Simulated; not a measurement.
Geometry relaxation of HBr

System: HBr.
Method: RKS PBE0-D4/def2-TZVP.

Figures and captions count atoms from 1; the log counts them from 0 in places.

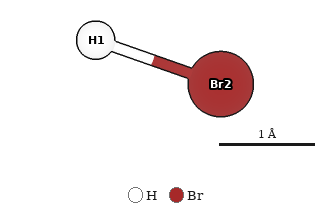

The starting structure (ball-and-stick view, seen at an oblique angle; atoms are numbered from 1 in the order of the input). Bond lengths as drawn: Br–H 1.43 Å.

Input
```yaml
crystal:
  periodic: [false, false, false]
  atoms:
    - {symbol: H, position_ang: [1.878141, 1.292978, 0.238718]}
    - {symbol: Br, position_ang: [1.859001, -0.035573, 0.758494]}
basis:
  gaussian: {orbitals: def2-TZVP}
hamiltonian: {xc: pbe0, dispersion: d4}
relax: {f_tol: 0.005, max_steps: 200}
```

Launched with:
```bash
dft run in.yaml --threads 8 --pin off --events-out ev --progress --plain --max-ram 19148MiB
```

What the program printed
```
Functional definition: PBE0
  name "PBE0"
  cite "Adamo & Barone, J. Chem. Phys. 110, 6158 (1999) doi:10.1063/1.478522"
  cite "Perdew, Burke & Ernzerhof, Phys. Rev. Lett. 77, 3865 (1996) doi:10.1103/PhysRevLett.77.3865"
  parent pbe
  parameter a = 0.25
  parameter kappa = 0.804
  parameter beta = 0.06672455060314922
  exchange = (1 - a)*pbe_x(kappa = kappa, mu = beta*pi^2/3) + a*exact_x
  correlation = pbe_c(beta = beta)
457 factors; their error is unknown
mean field evaluation 1: about -70054.0293 eV, gradient 6.5e0 eV
mean field evaluation 2: about -70054.0947 eV, gradient 3.6e0 eV
mean field evaluation 4: about -70054.1315 eV, gradient 7.0e-2 eV
mean field evaluation 8: about -70054.5723 eV, gradient 6.3e-3 eV
mean field -70054.57228627 eV, -2574.4580468259 hartree, gradient 2.2e-5 eV, S^2 0.000000; 0 other end points of the search recorded, 0 dependent functions left out
the calculation of the forces begins
reference -70054.57230356 eV, -2574.4580474611 hartree; 18, 18 occupied and 36, 36 virtual orbitals, 457 factors
relax step   1: F+E_penalty+E_count = -70054.57780765 eV  Δ(F+E_penalty+E_count) = +0.000e0 eV  max|allowed force component| = 1.478e-1 eV/Å  Δτ_max = 0.0000 Å  (23 SCF iters, accepted)
these checks for a lower state are left out or cut short: starts, cluster_reference, orbital_swaps, neighbouring_geometries, increment
457 factors; their error is unknown
mean field evaluation 16: about -70054.1322 eV, gradient 1.8e-4 eV
mean field -70054.57276658 eV, -2574.4580644768 hartree, gradient 9.2e-6 eV, S^2 0.000000; 0 other end points of the search recorded, 0 dependent functions left out
the calculation of the forces begins
reference -70054.57278386 eV, -2574.4580651118 hartree; 18, 18 occupied and 36, 36 virtual orbitals, 457 factors
relax step   2: F+E_penalty+E_count = -70054.57828626 eV  Δ(F+E_penalty+E_count) = -4.786e-4 eV  max|allowed force component| = 2.617e-2 eV/Å  Δτ_max = 0.0026 Å  (29 SCF iters, accepted)
these checks for a lower state are left out or cut short: starts, cluster_reference, orbital_swaps, neighbouring_geometries, increment
457 factors; their error is unknown
mean field -70054.57278216 eV, -2574.4580650495 hartree, gradient 9.1e-6 eV, S^2 0.000000; 0 other end points of the search recorded, 0 dependent functions left out
the calculation of the forces begins
reference -70054.57279944 eV, -2574.4580656844 hartree; 18, 18 occupied and 36, 36 virtual orbitals, 457 factors
relax step   3: F+E_penalty+E_count = -70054.57830148 eV  Δ(F+E_penalty+E_count) = -1.522e-5 eV  max|allowed force component| = 1.394e-4 eV/Å  Δτ_max = 0.0005 Å  (29 SCF iters, accepted)
457 factors; their error is unknown
mean field evaluation 32: about -70054.1322 eV, gradient 1.2e-4 eV
```

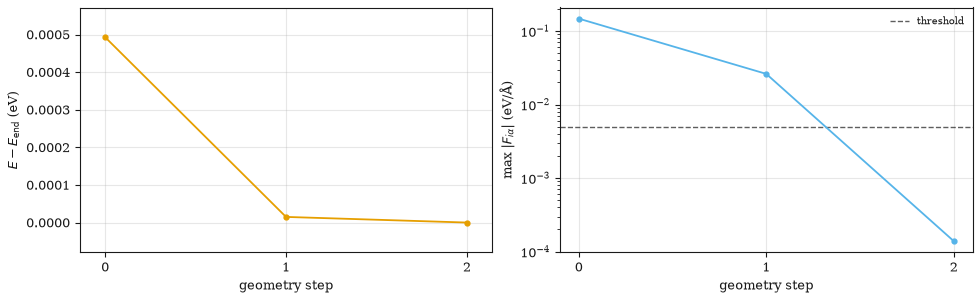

Progress of the relaxation, step by step (the first geometry is step 0 here and step 1 in the log). Over 2 geometry steps the energy falls by next to nothing (0.0 eV). Largest force component: 0.15 eV/Å at the start, 0.00014 eV/Å at the end. The atoms keep their places after the best rigid fit (all moves are under 0.005 Å). Among the contacts that change: H1–Br2 1.427 → 1.421 Å. (Atoms are counted from 1 in the order of the input.)

```
mean field -70054.57278216 eV, -2574.4580650495 hartree, gradient 9.1e-6 eV, S^2 0.000000; 1 other end points of the search recorded, 0 dependent functions left out
the calculation of the forces begins
reference -70054.57279944 eV, -2574.4580656844 hartree; 18, 18 occupied and 36, 36 virtual orbitals, 457 factors
Total energy: -70054.57831875 eV, -2574.4582685156 hartree
Atom 0 at     1.878099     1.290093     0.239847 Å, force     0.000002     0.000139    -0.000055 eV/Å
Atom 1 at     1.859043    -0.032688     0.757365 Å, force    -0.000002    -0.000139     0.000055 eV/Å
Dipole moment:     0.002661     0.184689    -0.072257 e Å
```

Trajectory as extended XYZ (Å, eV, eV/Å), 3 frames, from step=1 to step=3
```
2
Properties=species:S:1:pos:R:3:forces:R:3 step=1 energy=-70054.57781
H     1.8781    1.2930    0.2387   -0.0021  -0.1478   0.0578
Br    1.8590   -0.0356    0.7585    0.0021   0.1478  -0.0578
2
Properties=species:S:1:pos:R:3:forces:R:3 step=2 energy=-70054.57829
H     1.8781    1.2906    0.2396   -0.0004  -0.0262   0.0102
Br    1.8590   -0.0332    0.7576    0.0004   0.0262  -0.0102
2
Properties=species:S:1:pos:R:3:forces:R:3 step=3 energy=-70054.57830
H     1.8781    1.2901    0.2398    0.0000   0.0001  -0.0001
Br    1.8590   -0.0327    0.7574    0.0000  -0.0001   0.0001
```

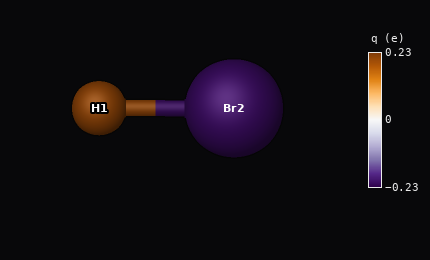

Mulliken charges, as the colour of each atom (ball-and-stick view, seen at a tilt; atoms are numbered from 1 in the order of the input). By element: H +0.22 and Br −0.22 e.

Summary

```csv
quantity,value
outcome,converged
total energy,−70054.5783 eV
mean-field energy,−70054.5728 eV
dispersion energy,−0.0055 eV
SCF solution under orbital rotations,stable
largest force (length of the vector) at the end,under 0.001 eV/Å
dipole moment,0.95 D
hardware,"8 threads of Arm Neoverse V2, 23 GiB of memory available, shared host"
wall time,0.6 s (CPU time 2.8 s)
peak memory,0.54 GiB
```
